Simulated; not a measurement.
# VSn2: one candidate structure, part 2 of 2

Aim: relax VSn2 from this start, structure reported for this formula (Fddd, No. 70), and see where it ends.

DFT PBE, scalar-relativistic, plane waves, PAW. Earlier steps stand in the parts before.

### Step 3. Full relaxation

Contents of input.yaml:

```yaml
crystal:
  lattice:
    - [0.0, 4.744, 9.3335]
    - [2.7425, 0.0, 9.3335]
    - [2.7425, 4.744, 0.0]
  atoms:
    - { symbol: V, position: [0.87748, 0.87748, 0.62252], spin: 0.29 }
    - { symbol: V, position: [0.62252, 0.62252, 0.87748], spin: 0.29 }
    - { symbol: V, position: [0.37252, 0.37252, 0.62748], spin: 0.29 }
    - { symbol: V, position: [0.62748, 0.62748, 0.37252], spin: 0.29 }
    - { symbol: Sn, position: [0.58362, 0.91638, 0.58362] }
    - { symbol: Sn, position: [0.91638, 0.58362, 0.91638] }
    - { symbol: Sn, position: [0.66638, 0.33362, 0.66638] }
    - { symbol: Sn, position: [0.33362, 0.66638, 0.33362] }
    - { symbol: Sn, position: [0.16653, 0.16653, 0.33347] }
    - { symbol: Sn, position: [0.33347, 0.33347, 0.16653] }
    - { symbol: Sn, position: [0.08347, 0.08347, 0.91653] }
    - { symbol: Sn, position: [0.91653, 0.91653, 0.08347] }
basis:
  ecutwfc: 420
kpoints:
  mp_grid: { grid: [8, 8, 8] }
hamiltonian:
  xc: pbe
scf:
  occupations: { method: gaussian, width: 0.1 }
output:
  forces: true
  stress: true
  eigenvalues: true
  populations: true
magnetization:
  spin_polarized: true
relax:
  adjacent_minimum: "off"
  f_tol: 0.01
  max_steps: 80
  cell: { stress_tol: 0.05 }
```

On the command line:

```bash
$ dft run input.yaml --threads 4 --pin off --max-ram 10240MiB --backend cpu --events-out ev --progress --plain --runs-dir out
```

The program printed:

```text
Warning: RAYON_NUM_THREADS=4 ignored (pool sized by the plan → 4); use --threads N
Engine: dft, x86_64-unknown-linux-gnu
Pseudopotentials: kind: paw
Pseudopotential: V, paw, valence charge 13, recommended cutoff 420 eV (normal), V.paw
Pseudopotential: Sn, paw, valence charge 14, recommended cutoff 420 eV (normal), Sn.paw
Functional definition: PBE
  parameter kappa = 0.804
  parameter beta = 0.06672455060314922
  exchange = pbe_x(kappa = kappa, mu = beta*pi^2/3)
  correlation = pbe_c(beta = beta)
Crystal: 12 atoms, lattice volume = 242.866 Å³
Basis set: ecut = 420 eV, 4737 PW (Γ), exchange–correlation on 144×144×80 points (8 copies of the dense FFT grid, shifted against one another)
Bands: 100, of which v1, the nominal top of the filled ones, is band 82 counted from 1 (81 counted from 0)
Symmetry: 8 space group operations
Space group: Fddd (ITA 70), of the structure as read, at distance tolerance 6.2e-5 Å
Magnetic group: BNS 70.527 (UNI 625), of the structure as read, at distance tolerance 6.2e-5 Å
k-points: 95 of 512
Non-local potential: V, projectors of the file, l = 0: 3, l = 1: 2, l = 2: 3, l = 3: 1
Non-local potential: Sn, projectors of the file, l = 0: 2, l = 1: 2, l = 2: 2, l = 3: 2
PAW form: soft (Blöchl's): semilocal exchange-correlation on the pseudo side does not see the compensation charge
PAW one-centre angular grid: V, 590 points (default); XC on 64 Gauss nodes
PAW one-centre angular grid: Sn, 590 points (default); XC on 64 Gauss nodes
Initial density: superposition of atomic densities (chi_scale 0.1, normalization cell)
Starting moments: Σ|m| = 1.16 μB on 4 of 12 sites
Initial wavefunctions: pseudopotential atomic-orbital guess
Functional: x = pbe(κ = 0.804, μ = 0.2195149727645171), c = pbe(β = 0.06672455060314922)
SCF iter   1: F=—  HF=-59843.463195 eV  |F-HF|=—  |Δ(HF+E_count)|=         —  Δρ=1.86e-2 (↑1.86e-2 ↓1.79e-2)  dr2=6.00e0  dr2_m=2.18e-2  M=0.766 μB ∫|m|=0.969 μB  β_m=0.30  ethr=3.10e-3  ⟨swp⟩=6.7  Hψ=72447  notcnv=0  defer=12
Mixer restart at iter 1: flushing history
preconditioner: auto → Kerker (q_TF=auto, 2.555 Å⁻¹)  [metal: Δε(μ)=0.004 eV  Ē_g=15.904 eV  σ=0.100 eV  W_gap=0.02  n_scr=66 (ndim 8)  ℏωp=27.4 eV  f_vac=0.000  D(μ)=7.60/eV (n_scr^D=50)]
spin=Collinear: Kerker preconditioning applied to the charge; magnetization (m = ρ↑ − ρ↓) channel mixes plain (no charge-response kernel on spin).
SCF iter   2: F=—  HF=-59843.503615 eV  |F-HF|=—  |Δ(HF+E_count)|=   4.04e-2  Δρ=1.51e-2 (↑1.44e-2 ↓1.51e-2)  dr2=5.36e0  dr2_m=1.26e-2  M=0.750 μB ∫|m|=0.953 μB  β_m=0.65  ethr=3.10e-3  ⟨swp⟩=2.0  Hψ=23321  notcnv=0  defer=1478
SCF iter   3: F=—  HF=-59844.517349 eV  |F-HF|=—  |Δ(HF+E_count)|=    1.01e0  Δρ=9.02e-3 (↑8.33e-3 ↓9.02e-3)  dr2=2.61e0  dr2_m=3.35e-3  M=0.696 μB ∫|m|=0.881 μB  β_m=0.82  ethr=3.10e-3  ⟨swp⟩=2.0  Hψ=24051  notcnv=0  defer=1706
SCF iter   4: F=—  HF=-59843.527812 eV  |F-HF|=—  |Δ(HF+E_count)|=   9.90e-1  Δρ=5.63e-3 (↑5.63e-3 ↓4.90e-3)  dr2=3.09e-1  dr2_m=4.81e-4  M=0.637 μB ∫|m|=0.743 μB  β_m=0.91  ethr=1.59e-3  ⟨swp⟩=3.0  Hψ=29337  notcnv=0  defer=1521
SCF iter   5: F=—  HF=-59843.894520 eV  |F-HF|=—  |Δ(HF+E_count)|=   3.67e-1  Δρ=5.03e-3 (↑5.03e-3 ↓4.18e-3)  dr2=2.95e-1  dr2_m=4.87e-4  M=0.620 μB ∫|m|=0.711 μB  β_m=0.96  ethr=1.88e-4  ⟨swp⟩=2.0  Hψ=23175  notcnv=0  defer=1526
SCF iter   6: F=—  HF=-59843.928913 eV  |F-HF|=—  |Δ(HF+E_count)|=         —  Δρ=1.76e-3 (↑7.98e-4 ↓1.76e-3)  dr2=5.17e-3  dr2_m=3.09e-3  M=0.497 μB ∫|m|=0.574 μB  β_m=0.96  ethr=1.80e-4  ⟨swp⟩=2.0  Hψ=24283  notcnv=0  defer=1526
Mixer restart at iter 6: flushing history
SCF iter   7: F=—  HF=-59843.929372 eV  |F-HF|=—  |Δ(HF+E_count)|=   4.58e-4  Δρ=1.14e-3 (↑1.14e-3 ↓5.25e-4)  dr2=1.36e-3  dr2_m=1.35e-3  M=0.424 μB ∫|m|=0.484 μB  β_m=0.98  ethr=3.15e-6  ⟨swp⟩=2.1  Hψ=37368  notcnv=0  defer=1496
SCF iter   8: F=—  HF=-59843.929735 eV  |F-HF|=—  |Δ(HF+E_count)|=   3.63e-4  Δρ=8.76e-4 (↑3.21e-4 ↓8.76e-4)  dr2=1.20e-3  dr2_m=6.80e-4  M=0.369 μB ∫|m|=0.417 μB  β_m=0.83  ethr=8.32e-7  ⟨swp⟩=2.0  Hψ=35508  notcnv=0  defer=1496
SCF iter   9: F=—  HF=-59843.929910 eV  |F-HF|=—  |Δ(HF+E_count)|=   1.75e-4  Δρ=6.01e-4 (↑6.01e-4 ↓2.00e-4)  dr2=6.71e-4  dr2_m=3.07e-4  M=0.277 μB ∫|m|=0.311 μB  β_m=0.88  ethr=7.29e-7  ⟨swp⟩=2.0  Hψ=34821  notcnv=0  defer=1496
SCF iter  10: F=—  HF=-59843.930045 eV  |F-HF|=—  |Δ(HF+E_count)|=   1.35e-4  Δρ=3.06e-4 (↑3.06e-4 ↓1.75e-4)  dr2=1.53e-4  dr2_m=1.23e-4  M=0.200 μB ∫|m|=0.223 μB  β_m=0.68  ethr=4.09e-7  ⟨swp⟩=2.0  Hψ=33988  notcnv=0  defer=1496
SCF iter  11: F=—  HF=-59843.930138 eV  |F-HF|=—  |Δ(HF+E_count)|=   9.37e-5  Δρ=1.99e-4 (↑7.06e-5 ↓1.99e-4)  dr2=1.03e-4  dr2_m=2.73e-5  M=0.108 μB ∫|m|=0.119 μB  β_m=0.97  ethr=9.31e-8  ⟨swp⟩=2.3  Hψ=34913  notcnv=0  defer=1496
SCF iter  12: F=—  HF=-59843.930210 eV  |F-HF|=—  |Δ(HF+E_count)|=   7.17e-5  Δρ=6.95e-5 (↑5.96e-5 ↓6.95e-5)  dr2=6.54e-6  dr2_m=8.46e-6  M=0.056 μB ∫|m|=0.062 μB  β_m=0.98  ethr=6.28e-8  ⟨swp⟩=2.0  Hψ=34775  notcnv=0  defer=1496
SCF iter  13: F=—  HF=-59843.930224 eV  |F-HF|=—  |Δ(HF+E_count)|=   1.38e-5  Δρ=1.14e-5 (↑6.51e-6 ↓1.14e-5)  dr2=1.03e-6  dr2_m=8.76e-8  M=-0.007 μB ∫|m|=0.007 μB  β_m=0.99  ethr=3.99e-9  ⟨swp⟩=3.0  Hψ=38501  notcnv=0  defer=1496
SCF iter  14: F=—  HF=-59843.930224 eV  |F-HF|=—  |Δ(HF+E_count)|=   7.75e-8  Δρ=7.90e-6 (↑3.29e-6 ↓7.90e-6)  dr2=1.42e-7  dr2_m=6.13e-8  M=-0.005 μB ∫|m|=0.005 μB  β_m=1.00  ethr=6.26e-10  ⟨swp⟩=2.0  Hψ=23949  notcnv=0  defer=1496
SCF iter  15: F=—  HF=-59843.930224 eV  |F-HF|=—  |Δ(HF+E_count)|=   1.03e-7  Δρ=1.38e-6 (↑1.38e-6 ↓1.19e-6)  dr2=2.36e-9  dr2_m=3.28e-9  M=-0.001 μB ∫|m|=0.001 μB  β_m=0.96  ethr=8.63e-11  ⟨swp⟩=2.3  Hψ=34906  notcnv=0  defer=1496
SCF iter  16: F=—  HF=-59843.930224 eV  |F-HF|=—  |Δ(HF+E_count)|=   6.27e-9  Δρ=4.44e-7 (↑4.44e-7 ↓2.49e-7)  dr2=1.37e-9  dr2_m=9.07e-11  M=-0.000 μB ∫|m|=0.000 μB  β_m=0.98  ethr=1.44e-12  ⟨swp⟩=3.0  Hψ=38329  notcnv=0  defer=1496
SCF iter  17: F=-59843.930224 eV  HF=-59843.930224 eV  |F-HF|=6.55e-11  |Δ(HF+E_count)|=  3.06e-10  Δρ=7.87e-8 (↑4.58e-8 ↓7.87e-8)  dr2=4.65e-11  dr2_m=2.97e-12  M=-0.000 μB ∫|m|=0.000 μB  ethr=1.00e-12  ⟨swp⟩=8.1  Hψ=80622  notcnv=0
WARN: the starting moments were not kept: the SCF closed with an absolute magnetisation of 9.5e-5 μB, where they sum to 1.16 μB in size (4 sites). That is at most 0.1 of that sum. Measured as dr2_m measures the in/out step, that magnetisation stands 1.3e-9 eV from none, at or under the dr2_threshold of 1.0e-7 eV: it is no larger than a step whose dr2_m would equal this threshold. The system may hold no moment; this SCF shows only that its start led to no more than that. To try another start: raise the starting moments (crystal.atoms[].spin, magnetization.per_species, magnetization.initial_magnetization, or on a non-collinear deck that types none of these the spinor_matrix: blocks that start its atoms; where the total moment is fixed, keep their sum and leave initial_magnetization as it is; typed ones take the place of any that the run laid by itself, positive ones on a crystal's lanthanoids without a Hubbard term where scf.initial_density.shell_occupations: [] is typed) or, if the notice of its spin-set hold's release reads "site moments contracting" or "site moments show no strong build", lengthen the hold (scf.mixing.spin_hold: { on: { confirm: 4 } }). Each may lead to a state that holds a moment. A second SCF, from the converged charge density, with the starting moments and any scf.initial_density.shell_occupations laid on it anew, would have followed, and was not run: the deck does not ask for one (magnetization.retry_lost_moments is false, the default). To let it run, set magnetization.retry_lost_moments: true and run the deck again, where that key's refused combinations let it; where memory then withholds it, that run's warning says so.
SCF 1 converged in 17 iterations: F = -59843.930224 eV  dr2 = 4.65e-11
relax step   1: F+E_penalty+E_count = -59843.93022396 eV  Δ(F+E_penalty+E_count) = +0.000e0 eV  max|allowed force component| = 3.872e-2 eV/Å  Δτ_max = 0.0000 Å  P = +1.342 GPa  Ω = 242.866 Å³  (17 SCF iters, dr2 threshold 1.00e-7 eV, accepted)
[... 22 lines left out ...]
relax step   2: F+E_penalty+E_count = -59843.91841321 eV  Δ(F+E_penalty+E_count) = +1.181e-2 eV  max|allowed force component| = 7.242e-2 eV/Å  Δτ_max = 0.0290 Å  P = -1.551 GPa  Ω = 250.781 Å³  energy of the carried Pulay correction = -2.711e-3 eV  (10 SCF iters, dr2 threshold 1.20e-6 eV, rejected (line search))
[... 21 lines left out ...]
relax step   3: F+E_penalty+E_count = -59843.94619616 eV  Δ(F+E_penalty+E_count) = -1.597e-2 eV  max|allowed force component| = 1.119e-2 eV/Å  Δτ_max = 0.0106 Å  P = -0.055 GPa  Ω = 246.455 Å³  energy of the carried Pulay correction = -1.240e-3 eV  (14 SCF iters, accepted)
[... 16 lines left out ...]
relax step   4: F+E_penalty+E_count = -59843.94614220 eV  Δ(F+E_penalty+E_count) = +5.396e-5 eV  max|allowed force component| = 3.028e-2 eV/Å  Δτ_max = 0.0037 Å  P = -0.012 GPa  Ω = 246.354 Å³  energy of the carried Pulay correction = -1.206e-3 eV  (9 SCF iters, dr2 threshold 1.02e-8 eV, rejected (line search))
[... 19 lines left out ...]
relax step   5: F+E_penalty+E_count = -59843.94633184 eV  Δ(F+E_penalty+E_count) = -1.357e-4 eV  max|allowed force component| = 1.396e-3 eV/Å  Δτ_max = 0.0016 Å  P = +0.002 GPa  Ω = 246.299 Å³  energy of the carried Pulay correction = -1.187e-3 eV  (13 SCF iters, accepted)
[... 13 lines left out ...]
relax step   6: F+E_penalty+E_count = -59843.94752020 eV  Δ(F+E_penalty+E_count) = -1.188e-3 eV  max|allowed force component| = 1.325e-3 eV/Å  Δτ_max = 0.0000 Å  P = +0.002 GPa  Ω = 246.299 Å³  stress off target by 5.65e-3 GPa  SCF on the basis re-selected at this cell (its energy is not comparable with the rows above)  (8 SCF iters)
basis re-selected at this cell: Δ(F+E_penalty+E_count) = -1.188e-3 eV, ΔP = +0.000 GPa vs the last step (what re-selecting the basis moved, of the pressure what is left beyond the Pulay correction that the steps carried, after the strain that the cell walked since its last selection, with what the two solves' SCF thresholds leave and, on support functions, any second-order correction that the steps lacked; it is no measure of the basis error at this ecutwfc). This SCF's stress stands 5.65e-3 GPa from its target on what of the cell is left free (relax.cell.stress_tol is 5.00e-2 GPa) and its largest allowed force component is 1.32e-3 eV/Å (relax.f_tol is 1.00e-2 eV/Å): within both
SCF converged after 8 iterations
Magnetization: 0.0000 μB (82.0000 up, 82.0000 down)
Absolute magnetization: 0.0000 μB (∫|ρ↑−ρ↓|, with the PAW one-centre terms)
Spin contamination: 0.0000 ħ² per cell (⟨S²⟩ above its minimum at these occupations)
Per-site moments (μB) at R_I (Å): [(8.999385349993335e-7, 1.1334536809272433), (8.999385351873177e-7, 1.1334536809272433), (8.999385351839512e-7, 1.1334536809272433), (8.999385352170532e-7, 1.1334536809272433), (-1.3404358802866671e-8, 1.1545961814540817), (-1.3404358644568591e-8, 1.154596181454082), (-1.3404358666102313e-8, 1.1545961814540817), (-1.3404358699705557e-8, 1.154596181454081), (3.4637862878009605e-9, 1.171501184418963), (3.4637862700109194e-9, 1.1715011844189631), (3.463786482389294e-9, 1.1715011844189627), (3.4637863213313263e-9, 1.1715011844189627)]
Free energy (F): -59843.947520 eV
Harris-Foulkes:  -59843.947520 eV  (|F-HF|=4.37e-11)
Internal energy: -59843.898966 eV  (E = F + TS)
E sigma→0 (E₀):  -59843.923243 eV
Entropy (-TS):   -0.048555 eV (-4.046 meV/atom)
Fermi energy:    13.496562 eV
--- Per-component energies (eV) ---
  E_band       = -1098.876887
  E_kinetic    = 2845.129971
  E_local      = -10257.709413  (includes V_loc(G=0)·N_el)
  E_nonlocal   = -433.364471
  E_hartree    = 5917.052271
  E_xc         = -3582.021546
  E_vxc        = -1430.972355  (∫ρ·V_xc dr)
  E_paw        = -37555.844523  (= ΣΔE_a)
  E_vpaw       = -3656.065741  (= ΣTr[D̂ρ^β])
  E_aug_tail   = 0.001089  (compensation charges beyond the density's cutoff)
  E_ewald      = -16777.142344
  E_smearing   = -0.048555  (= −TS)
  E_closure    = 0.000000  (closes the sum)
  Σ components = -59843.947520   (vs F -59843.947520, Δ=0.00e0)
--- Forces (eV/Å), atoms counted from 1 ---
  atom   1  V     -0.00000000     0.00000000    -0.00062576
  atom   2  V      0.00000000     0.00000000     0.00062576
  atom   3  V      0.00000000    -0.00000000     0.00062576
  atom   4  V      0.00000000    -0.00000000    -0.00062576
  atom   5  Sn     0.00000000     0.00116576    -0.00000000
  atom   6  Sn    -0.00000000    -0.00116576    -0.00000000
  atom   7  Sn    -0.00000000    -0.00116576     0.00000000
  atom   8  Sn     0.00000000     0.00116576     0.00000000
  atom   9  Sn    -0.00000000    -0.00000000     0.00132466
  atom  10  Sn     0.00000000    -0.00000000    -0.00132466
  atom  11  Sn     0.00000000     0.00000000    -0.00132466
  atom  12  Sn    -0.00000000     0.00000000     0.00132466
  max |Σ_I F_I| component: 3.47e-18 eV/Å
--- Stress (GPa, compression-positive) ---
        0.005650       0.000000       0.000000
        0.000000       0.003945       0.000000
        0.000000       0.000000      -0.002581
  P = ⅓ Tr σ = 0.0023 GPa (0.023 kbar)
--- Band table (eV; the first three rows and the last of 190) ---
  k-point 0 ↑: bands = ["-50.6143", "-50.6142", "-50.5705", "-50.5705", "-24.5753", "-24.5743", "-24.5300", "-24.5297", "-24.5086", "-24.5063", "-24.4835", "-24.4834", "-24.4651", "-24.4650", "-24.2043", "-24.2042", "-7.8665", "-7.8452", "-7.8388", "-7.8296", "-7.8290", "-7.8246", "-7.8229", "-7.8017", "-7.7925", "-7.7924", "-7.7739", "-7.7710", "-7.7559", "-7.7533", "-7.7517", "-7.7417", "-7.7398", "-7.7270", "-7.7231", "-7.7187", "-7.7148", "-7.7050", "-7.7004", "-7.6980", "-7.6920", "-7.6801", "-7.6745", "-7.6732", "-7.6701", "-7.6678", "-7.6474", "-7.6399", "-7.6383", "-7.6366", "-7.6339", "-7.6219", "-7.6096", "-7.6053", "-7.5934", "-7.5905", "2.3607", "3.8944", "4.3678", "7.0744", "7.4709", "8.1983", "8.2508", "8.4357", "10.1613", "10.2749", "10.3290", "10.4712", "10.4822", "10.5678", "11.0300", "11.1471", "11.3058", "11.3514", "11.3942", "11.7720", "12.1348", "12.1719", "12.1879", "12.4658", "12.5370", "12.6754", "13.1019", "13.1728", "13.8315", "13.8347", "14.6137", "14.7941", "14.8300", "14.9133", "14.9267", "15.1396", "15.2671", "15.2816", "15.5870", "15.6718", "15.9536", "15.9922", "16.4696", "16.5778"]
[... 3 lines left out ...]
--- Relaxed structure (5 steps of the walk, 3 accepted, 1 SCFs on fresh bases) ---
  F+E_penalty+E_count = -59843.94752020 eV   max|allowed force component| = 1.325e-3 eV/Å   (the final SCF, on the basis selected at the relaxed cell)
  cell:  # Å, volume = 246.2992 Å³
    - [-1.7933082957884624e-33, 4.746363245002234, 9.38825884097864]
    - [2.763675507912674, -1.122995135016882e-33, 9.38825884097864]
    - [2.763675507912674, 4.746363245002234, -1.2956563930680597e-34]
  atoms:
    - { symbol: V, position: [0.8774915049927939, 0.8774915049927942, 0.622508495007206] }
    - { symbol: V, position: [0.622508495007206, 0.6225084950072062, 0.8774915049927939] }
    - { symbol: V, position: [0.3725084950072062, 0.3725084950072062, 0.6274915049927938] }
    - { symbol: V, position: [0.6274915049927938, 0.6274915049927938, 0.3725084950072062] }
    - { symbol: Sn, position: [0.5838619929015094, 0.9161380070984904, 0.5838619929015098] }
    - { symbol: Sn, position: [0.9161380070984904, 0.5838619929015094, 0.9161380070984905] }
    - { symbol: Sn, position: [0.6661380070984904, 0.3338619929015096, 0.6661380070984904] }
    - { symbol: Sn, position: [0.3338619929015095, 0.6661380070984904, 0.3338619929015096] }
    - { symbol: Sn, position: [0.16604933883140524, 0.16604933883140524, 0.33395066116859473] }
    - { symbol: Sn, position: [0.33395066116859473, 0.33395066116859473, 0.16604933883140527] }
    - { symbol: Sn, position: [0.08395066116859476, 0.08395066116859476, 0.9160493388314053] }
    - { symbol: Sn, position: [0.9160493388314052, 0.9160493388314052, 0.08395066116859484] }
--- Löwdin populations: 12 sites ---
  site symbol       q [e]    m [muB]
     0      V     12.5863     0.0000
     1      V     12.5863     0.0000
     2      V     12.5863     0.0000
     3      V     12.5863     0.0000
     4     Sn     14.1085    -0.0000
     5     Sn     14.1085    -0.0000
     6     Sn     14.1085    -0.0000
     7     Sn     14.1085    -0.0000
     8     Sn     14.1418     0.0000
     9     Sn     14.1418     0.0000
    10     Sn     14.1418     0.0000
    11     Sn     14.1418     0.0000
  spilling = 0.003987 (of n_electrons = 164.000000)
```

Wall time 17 min (4 threads of Intel Xeon Platinum 8259CL at 2.50GHz (Skylake/Cascade Lake), shared host); peak memory 3.3 GiB.

The steps of the relaxation:

```
step  E - E(step 1) (eV/cell)  largest force component (eV/Å)  pressure (GPa)  volume (Å³)
   1                   0.0000                          0.0387            1.34       242.87
   2                   0.0118                          0.0724           -1.55       250.78
   3                  -0.0160                          0.0112           -0.05       246.45
   4                  -0.0159                          0.0303           -0.01       246.35
   5                  -0.0161                          0.0014            0.00       246.30
   6                  -0.0173                          0.0013            0.00       246.30
```

Step 1 is the start. Step 6 repeats the geometry before it on a plane-wave basis chosen anew for that cell, so its energy need not be comparable with the rows above. Steps 2, 4 were tried and not accepted.

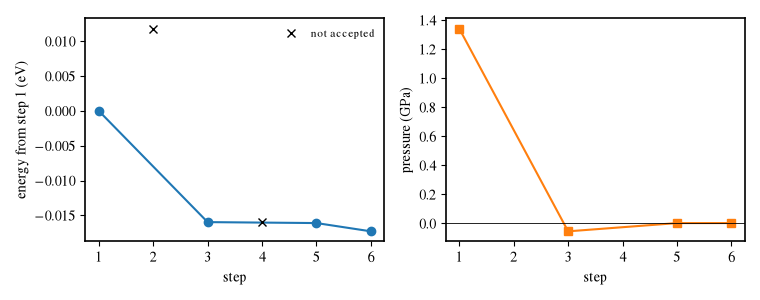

Energy and pressure along the relaxation.

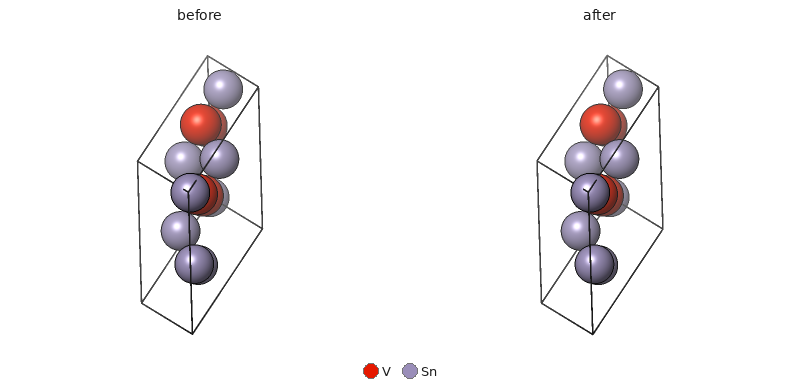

The structure before (left) and after (right) the relaxation, drawn at the same scale.

|  | before | after | change |
| --- | --- | --- | --- |
| a (Å) | 10.470 | 10.520 | +0.5 % |
| b (Å) | 9.728 | 9.787 | +0.6 % |
| c (Å) | 5.480 | 5.492 | +0.2 % |
| α (°) | 81.89 | 81.83 | -0.1 % |
| β (°) | 66.90 | 67.05 | +0.2 % |
| γ (°) | 31.21 | 31.12 | -0.3 % |
| volume (Å³/atom) | 20.24 | 20.52 | +1.4 % |
| shortest distance (Å) | 2.741 | 2.748 | +0.2 % |
| space group (0.01 Å) | Fddd | Fddd | same |

Forces and stress were held to the start's 8 operations: a distortion of lower symmetry was not tested.

By site:

| atom | Löwdin electrons |
| --- | --- |
| V1 | 12.59 |
| V2 | 12.59 |
| V3 | 12.59 |
| V4 | 12.59 |
| Sn5 | 14.11 |
| Sn6 | 14.11 |
| Sn7 | 14.11 |
| Sn8 | 14.11 |
| Sn9 | 14.14 |
| Sn10 | 14.14 |
| Sn11 | 14.14 |
| Sn12 | 14.14 |

The Löwdin counts miss 0.65 of the 164 electrons, which the atomic orbitals do not span, so they are no charges.

### Step 4. Results

This closing draws on all 2 parts. Changes of volume or cell count from the first structure of part 1.

Formation energies count from the elements, computed with the same settings in runs not shown here.

```
                          quantity                                                                       value
               cell (conventional)  a = 5.527 Å, b = 9.493 Å, c = 18.777 Å, α = 90.00°, β = 90.00°, γ = 90.00°
                       space group                                                               Fddd (No. 70)
                            volume                                                               20.52 Å³/atom
                   gap on the mesh                                                                none (metal)
formation energy from the elements                                                              -0.048 eV/atom
```

The space group stayed Fddd, and from the first guess the volume went from 20.24 to 20.52 Å³/atom. With -0.05 eV/atom it lies under the elements, which doesn't yet make it stable against other compounds of them.
